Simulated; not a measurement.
## Run report: CuO, geometry relaxation

- system: CuO (Cccm, 8 atoms in the cell)
- method: DFT PBE+U, scalar-relativistic, plane waves, PAW, Ueff = 4 eV on Cu d, spin-polarised

The structure derives from an entry of the Crystallography Open Database. Figures and captions count atoms from 1; the log counts them from 0 in places.

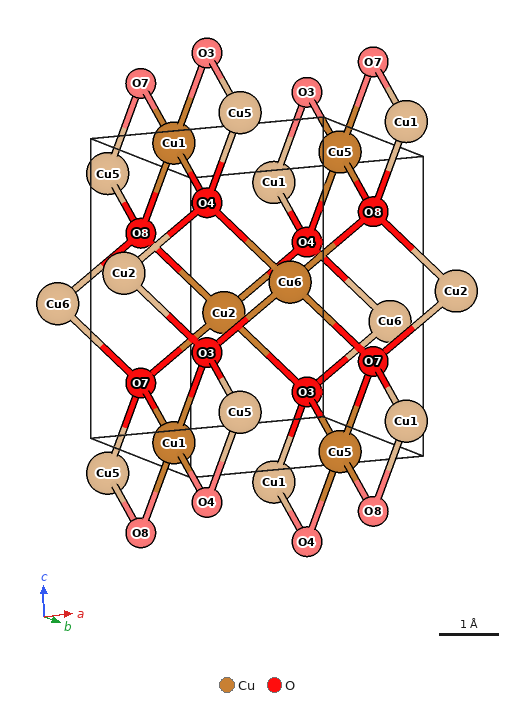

*The starting structure (ball-and-stick view of the cell of the calculation, seen at an oblique angle; neighbours outside the cell are drawn fainter; atoms are numbered from 1 in the order of the input). An atom can appear more than once, as a periodic image.*

Near neighbours in the periodic cell (some may lie outside the picture): Cu has 4 O at 1.97 Å; O has 4 Cu at 1.97 Å.

**Input file**
```yaml
crystal:
  lattice:
    - [4.4012291482, 0.0, 0.3486815713]
    - [0.0, 3.9122739512, 0.0]
    - [-0.41223027, 0.0, 5.200290237]
  atoms:
    - { symbol: Cu, position: [0.25, 0.25, 0.0], spin: 0.61 }
    - { symbol: Cu, position: [0.25, -0.25, 0.5], spin: 0.61 }
    - { symbol: O, position: [0.4999999175, -1.76866e-05, 0.2500000001] }
    - { symbol: O, position: [0.4999999175, 1.76866e-05, 0.7500000001] }
    - { symbol: Cu, position: [0.75, 0.75, 0.0], spin: -0.61 }
    - { symbol: Cu, position: [0.75, 0.25, 0.5], spin: -0.61 }
    - { symbol: O, position: [1.0000000825, 0.4999823134, 0.2499999999] }
    - { symbol: O, position: [1.0000000825, 0.5000176866, 0.7499999999] }
basis:
  ecutwfc: 420
  ecutrho_ratio: 4
kpoints:
  mp_grid: { grid: [8, 8, 6] }
hamiltonian:
  xc: pbe
  hubbard: { sites: [{ species: Cu, l: d, u_eff: 4.0 }] }
scf:
  occupations: { method: gaussian, width: 0.05 }
  lower_state_search: "off"
output:
  forces: true
  stress: true
  eigenvalues: true
  populations: true
magnetization:
  spin_polarized: true
relax:
  f_tol: 0.001
  max_steps: 40
checkpoint:
  read: start.run
  write: ck
  compress: false
  write_wavefunctions: false
  write_every: 100000
```

Run as:
```bash
dft run input.yaml --threads 8 --pin off --max-ram 22528MiB --backend cpu --events-out ev --progress --plain --runs-dir out
```

**Log**
```
Warning: output.stress: scf.convergence.dr2_threshold = 1e-9 eV (the default of a walk held to its f_tol) is looser than the 8e-10 eV advised for a printed stress (1e-10 eV for each atom of the cell: 8). What an SCF threshold leaves in a stress goes as its square root, and in the free energy as the threshold itself, and one threshold admits the most on a small cell: of the crystals measured, under no hybrid functional and no lock of the moments, on runs that ended without the residual-converged pass, on stresses that held no estimate of that error, the worst erred by over 100 MPa in a component at 1e-7 eV an atom and by under 5 at 1e-10. Every solve of this run answers to scf.convergence.dr2_threshold, and the tensor of one is reported: a single SCF on the reported geometry and on this run's grids (its basis.xc_grid and basis.ecutrho_ratio typed), with scf.convergence.dr2_threshold at 8e-10 eV or tighter, prints it and tightens no other solve. Else set scf.convergence.dr2_threshold to 8e-10 eV or tighter. The threshold is an SCF's pass mark: one that does not reach it within its budget of iterations ends unconverged, or closes short of it on a stop that the run arms, and scf.convergence.dr2_threshold's page says what that costs each kind of run
Cu: projections on atomic orbitals take those of the free atom [Ne] 3s2 3p6 3d10 4s1, of charge +0.00 (hamiltonian.pseudopotentials.projection_atoms); the dataset's partial waves leave at most 2.0e-6 of an orbital's norm unspanned inside its sphere
O: projections on atomic orbitals take those of the free atom [He] 2s2 2p4, of charge +0.00 (hamiltonian.pseudopotentials.projection_atoms); the dataset's partial waves leave at most 1.9e-8 of an orbital's norm unspanned inside its sphere
Engine: dft, aarch64-unknown-linux-gnu
Pseudopotentials: kind: paw
Pseudopotential: Cu, paw, valence charge 19, recommended cutoff 420 eV (normal), Cu.paw
Pseudopotential: O, paw, valence charge 6, recommended cutoff 420 eV (normal), O.paw
Functional definition: PBE
  parameter kappa = 0.804
  parameter beta = 0.06672455060314922
  exchange = pbe_x(kappa = kappa, mu = beta*pi^2/3)
  correlation = pbe_c(beta = beta)
Crystal: 8 atoms, lattice volume = 90.105 Å³
Basis set: ecut = 420 eV, 1767 PW (Γ), exchange–correlation on 60×54×72 points (8 copies of the dense FFT grid, shifted against one another)
Bands: 62, of which v1, the nominal top of the filled ones, is band 50 counted from 1 (49 counted from 0)
Symmetry: 4 space group operations
Space group: P21/c (ITA 14), of the structure as read, at distance tolerance 4.5e-5 Å
Magnetic group: BNS 14.84 (UNI 91), of the structure as read, at distance tolerance 4.5e-5 Å
k-points: 130 of 384
Non-local potential: Cu, projectors of the file, l = 0: 3, l = 1: 2, l = 2: 3, l = 3: 1
Non-local potential: O, projectors of the file, l = 0: 2, l = 1: 2, l = 2: 1
PAW form: soft (Blöchl's): semilocal exchange-correlation on the pseudo side does not see the compensation charge
PAW one-centre angular grid: Cu, 590 points (default); XC on 64 Gauss nodes
PAW one-centre angular grid: O, 110 points (default); XC on 64 Gauss nodes
Initial density: read from a saved state, or passed on in memory by an earlier SCF of this step, an earlier step, the calling program or the single point that the run made first
Stability of the state it starts from, as read at its close in the collinear treatment: not read negative (Ritz values of 1 − χ₀K, real part plus size of imaginary part, from 0.75 to 1.0, by its mixing steps under the symmetry group of the SCF that read it); its run was given moments
Starting moments: Σ|m| = 2.44 μB on 4 of 8 sites; this step starts from the density that it was given
Initial wavefunctions: pseudopotential atomic-orbital guess
Functional: x = pbe(κ = 0.804, μ = 0.2195149727645171), c = pbe(β = 0.06672455060314922)
the translation (0.5, 0.5, 0) carries every atom to within crystal.symmetry.tolerance of an atom of its element with the starting moment reversed, but both spin channels are solved: the run starts from a saved state that isn't shown to keep it, or this solve from the single point that its walk made first
iter 1 solved again at ethr=1.60e-7 eV; its pass at ethr=3.10e-3 eV (dr2=1.60e-4 eV) is discarded
SCF iter   1: F=—  HF=-28761.956972 eV  |F-HF|=—  |Δ(HF+E_count)|=         —  Δρ=3.14e-7 (↑3.14e-7 ↓3.14e-7)  dr2=2.59e-10  dr2_m=5.20e-12  M=0.000 μB ∫|m|=3.000 μB  β_m=0.30  ethr=1.60e-7  ⟨swp⟩=3.0  Hψ=95524  notcnv=0
eigensolver tolerance schedule: the retry pair's looser diagonalisation over-reported the residual by 618687.05 of it (diagonalisation noise at an unbounded share of the residual, at the tolerance the schedule requests for it); recorded, not acted on — ethr = c·dr2/N_el stays at c = 1.0e-1
preconditioner: auto → Resta (q_TF=auto, 2.776 Å⁻¹)  ε∞=7.2  [insulator: Δε(μ)=0.118 eV  Ē_g=12.924 eV  σ=0.050 eV  W_gap=0.90  n_scr=28 (ndim 8)  ℏωp=32.3 eV  f_vac=0.052  D(μ)=0.05/eV (n_scr^D=0)  ε∞_Penn≈7.2]
spin=Collinear: Resta preconditioning applied to the charge; magnetization (m = ρ↑ − ρ↓) channel mixes plain (no charge-response kernel on spin).
SCF iter   2: F=—  HF=-28761.956968 eV  |F-HF|=—  |Δ(HF+E_count)|=   4.16e-6  Δρ=2.86e-7 (↑2.85e-7 ↓2.86e-7)  dr2=1.58e-10  dr2_m=2.53e-12  M=-0.000 μB ∫|m|=3.000 μB  β_m=0.24  ethr=1.00e-12  ⟨swp⟩=6.3  Hψ=62009  notcnv=0
SCF iter   3: F=-28761.956968 eV  HF=-28761.956968 eV  |F-HF|=4.73e-11  |Δ(HF+E_count)|=  2.55e-11  Δρ=1.72e-7 (↑1.71e-7 ↓1.72e-7)  dr2=5.99e-11  dr2_m=1.12e-12  M=-0.000 μB ∫|m|=3.000 μB  ethr=1.00e-12  ⟨swp⟩=1.0  Hψ=33280  notcnv=0
SCF 1 converged in 3 iterations: F = -28761.956968 eV  dr2 = 5.99e-11
  greatest PAW one-centre occupation: 1.000 electrons in one spin orbital (limit 2), on the Cu atom at site 5 (counted from 0), in its partial waves of l = 0
relax step   1: F+E_penalty+E_count = -28761.95696783 eV  Δ(F+E_penalty+E_count) = +0.000e0 eV  max|allowed force component| = 2.983e-5 eV/Å  Δτ_max = 0.0000 Å  (3 SCF iters, dr2 threshold 1.00e-7 eV, accepted)
Initial density: handed on by an earlier stage of this run
Initial wavefunctions: those handed on with the density
the translation (0.5, 0.5, 0) carries every atom to within crystal.symmetry.tolerance of an atom of its element with the starting moment reversed, but both spin channels are solved: the run starts from a saved state that isn't shown to keep it, or this solve from the single point that its walk made first
iter 1 solved again at ethr=1.00e-12 eV; its pass at ethr=3.10e-3 eV (dr2=6.06e-11 eV) is discarded
SCF iter   1: F=—  HF=-28761.956968 eV  |F-HF|=—  |Δ(HF+E_count)|=         —  Δρ=1.73e-7 (↑1.72e-7 ↓1.73e-7)  dr2=6.06e-11  dr2_m=1.13e-12  M=-0.000 μB ∫|m|=3.000 μB  β_m=0.30  ethr=1.00e-12  ⟨swp⟩=2.0  Hψ=40410  notcnv=0
spin=Collinear: Resta preconditioning applied to the charge; magnetization (m = ρ↑ − ρ↓) channel mixes plain (no charge-response kernel on spin).
SCF iter   2: F=-28761.956968 eV  HF=-28761.956968 eV  |F-HF|=3.64e-12  |Δ(HF+E_count)|=  1.46e-11  Δρ=8.79e-8 (↑8.62e-8 ↓8.79e-8)  dr2=1.56e-11  dr2_m=8.00e-13  M=-0.000 μB ∫|m|=3.000 μB  ethr=1.00e-12  ⟨swp⟩=3.0  Hψ=35257  notcnv=0
SCF 2 converged in 2 iterations: F = -28761.956968 eV  dr2 = 1.56e-11
  greatest PAW one-centre occupation: 1.000 electrons in one spin orbital (limit 2), on the Cu atom at site 4 (counted from 0), in its partial waves of l = 0
relax step   2: F+E_penalty+E_count = -28761.95696783 eV  Δ(F+E_penalty+E_count) = -4.002e-11 eV  max|allowed force component| = 2.984e-5 eV/Å  Δτ_max = 0.0000 Å  (2 SCF iters, accepted)
SCF converged after 2 iterations
Magnetization: -0.0000 μB (50.0000 up, 50.0000 down)
Absolute magnetization: 2.9821 μB (∫|ρ↑−ρ↓|, with the PAW one-centre terms)
Spin contamination: 1.6493 ħ² per cell (⟨S²⟩ above its minimum at these occupations)
Per-site moments (μB) at R_I (Å): [(0.5513248072817368, 0.812080448421677), (0.5513248072817372, 0.812080448421677), (-8.97345451557258e-8, 0.812080448421677), (-8.973454506505596e-8, 0.812080448421677), (-0.5513246870343731, 0.8120806171920586), (-0.5513246870343733, 0.8120806171920585), (-8.973454488757923e-8, 0.812080448421677), (-8.973454491463547e-8, 0.812080448421677)]
Free energy (F): -28761.956968 eV
Harris-Foulkes:  -28761.956968 eV  (|F-HF|=3.64e-12)
Internal energy: -28761.956911 eV  (E = F + TS)
E sigma→0 (E₀):  -28761.956939 eV
Entropy (-TS):   -0.000057 eV (-0.007 meV/atom)
Fermi energy:    10.359006 eV
--- Per-component energies (eV) ---
  E_band       = -1947.990505
  E_kinetic    = 1881.412604
  E_local      = -20385.158495  (includes V_loc(G=0)·N_el)
  E_nonlocal   = 1751.340512
  E_hartree    = 8817.369742
  E_xc         = -645.798489
  E_vxc        = -828.744708  (∫ρ·V_xc dr)
  E_hubbard    = 2.711163  (on-site DFT+U / exact-exchange correction)
  E_vhub       = -69.662482  (the Hubbard potential's part of the band-sum identity)
  E_paw        = -7274.853727  (= ΣΔE_a)
  E_vpaw       = -1931.928494  (= ΣTr[D̂ρ^β])
  E_aug_tail   = 0.011464  (compensation charges beyond the density's cutoff)
  E_ewald      = -12908.991686
  E_smearing   = -0.000057  (= −TS)
  E_closure    = -0.000000  (closes the sum)
  Σ components = -28761.956968   (vs F -28761.956968, Δ=0.00e0)
--- Forces (eV/Å), atoms counted from 1 ---
  atom   1  Cu    -0.00000000     0.00000000    -0.00000000
  atom   2  Cu     0.00000000     0.00000000     0.00000000
  atom   3  O      0.00000471     0.00002984     0.00000037
  atom   4  O      0.00000471    -0.00002984     0.00000037
  atom   5  Cu     0.00000000    -0.00000000     0.00000000
  atom   6  Cu     0.00000000     0.00000000     0.00000000
  atom   7  O     -0.00000471     0.00002984    -0.00000037
  atom   8  O     -0.00000471    -0.00002984    -0.00000037
  max |Σ_I F_I| component: 0.00e0 eV/Å
--- Stress (GPa, compression-positive) ---
        0.018169       0.000000       0.001500
        0.000000      -0.023286      -0.000000
        0.001500      -0.000000      -0.000741
  P = ⅓ Tr σ = -0.0020 GPa (-0.020 kbar)
--- Band table (eV; the first three rows and the last of 260) ---
  k-point 0 ↑: bands = ["-102.5787", "-102.5786", "-101.8371", "-101.8370", "-60.2287", "-60.2274", "-60.2140", "-60.2107", "-59.3680", "-59.3671", "-59.2874", "-59.2859", "-59.2717", "-59.2682", "-59.0974", "-59.0967", "-8.9420", "-7.7886", "-7.6458", "-7.4606", "2.1945", "3.2376", "3.5843", "3.6230", "4.1374", "5.1261", "5.1589", "5.3398", "5.4212", "5.5050", "5.5940", "5.8541", "5.9943", "6.0930", "6.1350", "6.1524", "6.2015", "6.2425", "6.3092", "6.4215", "6.7047", "6.7422", "7.1528", "7.4247", "7.4421", "8.0124", "8.2208", "8.2868", "8.3011", "10.3048", "11.3390", "11.6797", "11.9599", "12.8848", "16.6614", "17.7146", "17.7360", "19.1913", "20.6859", "21.4234", "22.0294", "22.8930"]
  k-point 1 ↑: bands = ["-102.5786", "-102.5786", "-101.8371", "-101.8370", "-60.2286", "-60.2274", "-60.2137", "-60.2109", "-59.3680", "-59.3672", "-59.2873", "-59.2860", "-59.2715", "-59.2685", "-59.0974", "-59.0967", "-8.8690", "-7.7690", "-7.7512", "-7.4850", "2.4341", "3.3420", "3.6497", "3.6783", "4.0844", "5.0970", "5.1888", "5.3562", "5.3842", "5.4720", "5.5207", "5.5340", "5.6139", "6.0315", "6.0583", "6.2008", "6.2212", "6.2515", "6.2553", "6.4410", "6.8047", "7.0642", "7.1138", "7.6017", "7.7318", "7.9045", "7.9862", "8.2601", "8.3478", "10.1256", "11.2479", "11.7531", "12.0974", "13.1105", "15.8635", "17.0524", "18.7173", "19.3404", "20.6630", "22.1033", "22.3388", "23.3008"]
  k-point 2 ↑: bands = ["-102.5786", "-102.5785", "-101.8370", "-101.8369", "-60.2283", "-60.2277", "-60.2132", "-60.2115", "-59.3678", "-59.3673", "-59.2870", "-59.2863", "-59.2709", "-59.2691", "-59.0973", "-59.0969", "-8.6618", "-8.0215", "-7.7138", "-7.5498", "3.0841", "3.6457", "3.7251", "3.9503", "3.9658", "4.7278", "4.7524", "4.9415", "5.3358", "5.5035", "5.5159", "5.5297", "5.5548", "5.8721", "5.9083", "6.0769", "6.2058", "6.2218", "6.2459", "6.2460", "7.0311", "7.2706", "7.2956", "7.5301", "7.8632", "8.0158", "8.1308", "8.1760", "8.6391", "9.6391", "11.0624", "11.3248", "12.9553", "13.7372", "14.8509", "15.8348", "19.7210", "20.2919", "20.5138", "22.3576", "23.1437", "23.6289"]
  k-point 129 ↓: bands = ["-102.5794", "-102.5794", "-101.8377", "-101.8377", "-60.2281", "-60.2281", "-60.2123", "-60.2123", "-59.3676", "-59.3676", "-59.2868", "-59.2868", "-59.2699", "-59.2699", "-59.0971", "-59.0971", "-8.1606", "-8.1606", "-7.7517", "-7.7517", "3.2293", "3.2293", "3.4084", "3.4084", "4.4869", "4.4869", "4.9172", "4.9172", "5.5161", "5.5161", "5.7522", "5.7522", "6.0080", "6.0080", "6.0980", "6.0980", "6.1942", "6.1942", "6.3435", "6.3435", "6.4203", "6.4203", "7.1526", "7.1526", "7.4280", "7.4280", "7.9319", "7.9319", "9.5089", "9.5089", "11.3299", "11.3299", "14.9522", "14.9522", "16.3906", "16.3906", "18.5757", "18.5757", "19.0178", "19.0178", "22.8076", "22.8076"]
Occupation matrices written to [file]
--- Relaxed structure (2 steps of the walk, 2 accepted, 0 SCFs on fresh bases) ---
  F+E_penalty+E_count = -28761.95696783 eV   max|allowed force component| = 2.984e-5 eV/Å
  atoms:
    - { symbol: Cu, position: [0.25, 0.24999999999999997, 0.0] }
    - { symbol: Cu, position: [0.25, -0.24999999999999997, 0.5] }
    - { symbol: O, position: [0.49999991750000006, -1.76866e-5, 0.2500000001] }
    - { symbol: O, position: [0.49999991750000006, 1.76866e-5, 0.7500000001000001] }
    - { symbol: Cu, position: [0.75, 0.75, 0.0] }
    - { symbol: Cu, position: [0.75, 0.24999999999999997, 0.5] }
    - { symbol: O, position: [1.0000000825, 0.49998231339999993, 0.2499999999] }
    - { symbol: O, position: [1.0000000825, 0.5000176866, 0.7499999999] }
--- Löwdin populations: 8 sites ---
  site symbol       q [e]    m [muB]
     0     Cu     17.9728     0.4931
     1     Cu     17.9728     0.4931
     2      O      6.9162    -0.0000
     3      O      6.9162    -0.0000
     4     Cu     17.9728    -0.4931
     5     Cu     17.9728    -0.4931
     6      O      6.9162    -0.0000
     7      O      6.9162    -0.0000
  spilling = 0.004440 (of n_electrons = 100.000000)
```

**File populations.tsv**
```
# site	symbol	l	j	q_up	q_dn
# orbitals = lowdin
# n_electrons = 100.000000
# spilling = 0.004440
# projection_atom_Cu: [Ne] 3s2 3p6 3d10 4s1
# projection_atom_O: [He] 2s2 2p4
0	Cu	0_3S	-	0.998820	0.998828
0	Cu	0_4S	-	0.285921	0.295978
0	Cu	1_3P	-	2.999260	2.999364
0	Cu	2_3D	-	4.948977	4.445673
1	Cu	0_3S	-	0.998820	0.998828
1	Cu	0_4S	-	0.285921	0.295978
1	Cu	1_3P	-	2.999260	2.999364
1	Cu	2_3D	-	4.948977	4.445673
2	O	0_2S	-	0.922409	0.922409
2	O	1_2P	-	2.535686	2.535686
3	O	0_2S	-	0.922409	0.922409
3	O	1_2P	-	2.535686	2.535686
4	Cu	0_3S	-	0.998828	0.998820
4	Cu	0_4S	-	0.295978	0.285921
4	Cu	1_3P	-	2.999364	2.999260
4	Cu	2_3D	-	4.445674	4.948977
5	Cu	0_3S	-	0.998828	0.998820
5	Cu	0_4S	-	0.295978	0.285921
5	Cu	1_3P	-	2.999364	2.999260
5	Cu	2_3D	-	4.445674	4.948977
6	O	0_2S	-	0.922409	0.922409
6	O	1_2P	-	2.535686	2.535686
7	O	0_2S	-	0.922409	0.922409
7	O	1_2P	-	2.535686	2.535686
```

**Trajectory as extended XYZ (Å, eV, eV/Å), 2 frames, from step=1 to step=2**
```
8
Lattice="4.4012 0.0000 0.3487 0.0000 3.9123 0.0000 -0.4122 0.0000 5.2003" Properties=species:S:1:pos:R:3:forces:R:3 step=1 energy=-28761.95697
Cu    1.1003    0.9781    0.0872    0.0000   0.0000   0.0000
Cu    0.8942   -0.9781    2.6873    0.0000   0.0000   0.0000
O     2.0976   -0.0001    1.4744    0.0000   0.0000   0.0000
O     1.8914    0.0001    4.0746    0.0000   0.0000   0.0000
Cu    3.3009    2.9342    0.2615    0.0000   0.0000   0.0000
Cu    3.0948    0.9781    2.8617    0.0000   0.0000   0.0000
O     4.2982    1.9561    1.6488    0.0000   0.0000   0.0000
O     4.0921    1.9562    4.2489    0.0000   0.0000   0.0000
8
Lattice="4.4012 0.0000 0.3487 0.0000 3.9123 0.0000 -0.4122 0.0000 5.2003" Properties=species:S:1:pos:R:3:forces:R:3 step=2 energy=-28761.95697
Cu    1.1003    0.9781    0.0872    0.0000   0.0000   0.0000
Cu    0.8942   -0.9781    2.6873    0.0000   0.0000   0.0000
O     2.0976   -0.0001    1.4744    0.0000   0.0000   0.0000
O     1.8914    0.0001    4.0746    0.0000   0.0000   0.0000
Cu    3.3009    2.9342    0.2615    0.0000   0.0000   0.0000
Cu    3.0948    0.9781    2.8617    0.0000   0.0000   0.0000
O     4.2982    1.9561    1.6488    0.0000   0.0000   0.0000
O     4.0921    1.9562    4.2489    0.0000   0.0000   0.0000
```

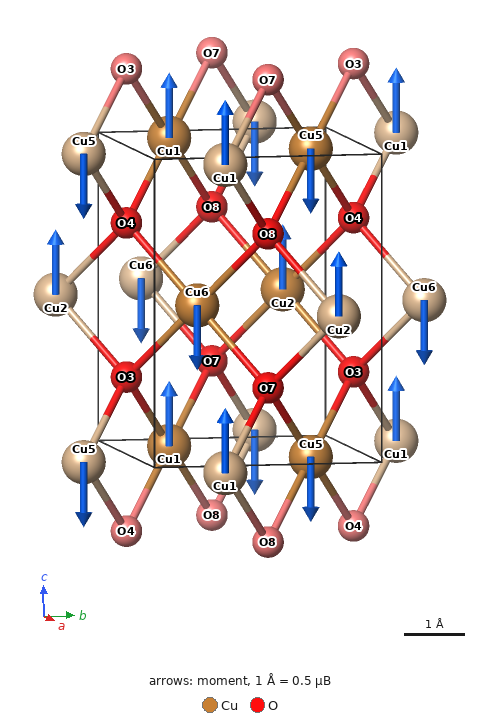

*Magnetic moments of the sites as blue arrows (ball-and-stick view of the cell of the calculation, seen slightly off an axis; neighbours outside the cell are drawn fainter; atoms are numbered from 1 in the order of the input); small moments hardly show. The run is collinear, so the axis drawn is arbitrary.*

Site moments: Cu1, Cu2 (0.55 μB); Cu5, Cu6 (−0.55 μB). They are counted near the atoms and needn't add up to the moment of the cell.

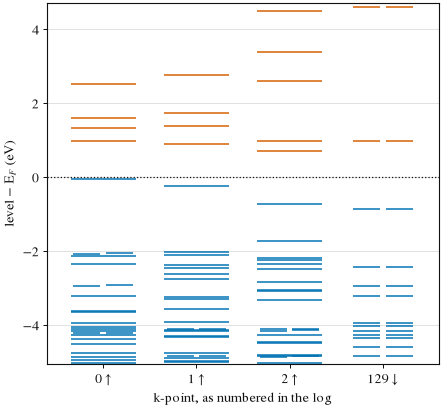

*Kohn–Sham levels near the Fermi level (dotted) at the few k-points that the log prints; levels within 0.02 eV of each other stand side by side.*

Among these points the highest filled and lowest empty levels are 0.76 eV apart; the gap on the full mesh, 0.12 eV, has an edge at a point that isn't printed.

**Key numbers**

```json
{"quantity": "outcome", "value": "converged"}
{"quantity": "space group (tolerance 0.01 Å)", "value": "Cccm (66)"}
{"quantity": "electrons treated", "value": "100"}
{"quantity": "free energy", "value": "−28761.9570 eV"}
{"quantity": "Fermi energy", "value": "10.359 eV"}
{"quantity": "gap on the k-point mesh", "value": "0.12 eV"}
{"quantity": "net moment of the cell", "value": "0.00 μB"}
{"quantity": "integrated absolute moment", "value": "2.98 μB"}
{"quantity": "pressure", "value": "0.00 GPa"}
{"quantity": "final volume", "value": "90.11 Å³"}
{"quantity": "largest force (length of the vector) at the end", "value": "under 0.001 eV/Å"}
{"quantity": "final cell", "value": "a = 4.415 Å, b = 3.912 Å, c = 5.217 Å, α = 90.00°, β = 90.00°, γ = 90.00°"}
{"quantity": "hardware", "value": "8 threads of Arm Neoverse N1, 98 GiB of memory available, shared host"}
{"quantity": "wall time", "value": "35 s (CPU time 4.4 min)"}
{"quantity": "peak memory", "value": "1.5 GiB"}
```

Warnings of the run: the SCF threshold is looser than advised for the printed stress.
